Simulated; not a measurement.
# AlAs: how the gap follows the volume

AlAs in the cubic space group F4̄3m, a = 5.680 Å. The volume was set and the cell shape and atoms relaxed; bands by Quantum ESPRESSO with PBEsol. The gap is that between the band edges, searched over the whole zone.

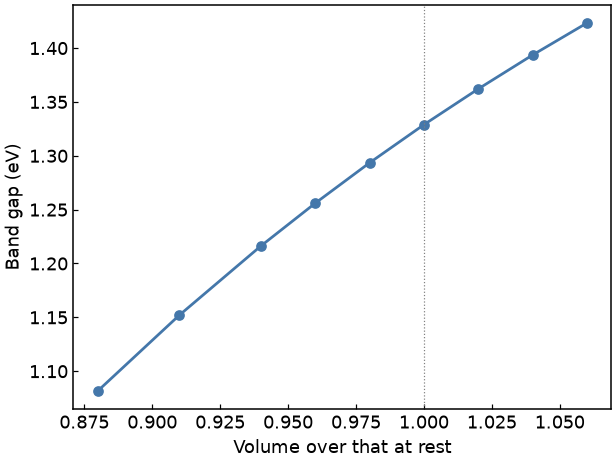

Around the cell at rest the gap widens as the crystal expands: dE_g/d(ln V) is 1.7 eV, or −24 meV/GPa. PBEsol as a rule gives gaps that are too small; their change with strain is more reliable. Spin–orbit coupling is left out.

Unless a measurement is named, the values are calculated.

Measured cost of this study's runs, whether or not they are used above (Quantum ESPRESSO's pw.x, PBEsol, AlAs, 2 atoms, cutoff 40 Ry), all on 3 MPI ranks of Intel Xeon at 2.80GHz (Skylake/Cascade Lake), shared host:

| run | k-mesh | dense mesh | runs | wall time |
| --- | --- | --- | --- | --- |
| SCF | 6×6×6 | – | 11 | 3.6 to 5 s each |
| cell relaxation | 6×6×6 | – | 1 | 14 s |
| states at fixed density | 14×14×14 | 14×14×14 | 7 | 8.8 to 12 s each |
| bands at fixed density | – | – | 18 | 5.2 to 24 s each |
| states at fixed density | 16×16×16 | 16×16×16 | 2 | 13 to 14 s each |

Each time is that of one step. Some steps read the files of earlier runs, which need not all be listed here.

[This study's Quantum ESPRESSO runs used version 7.5.]
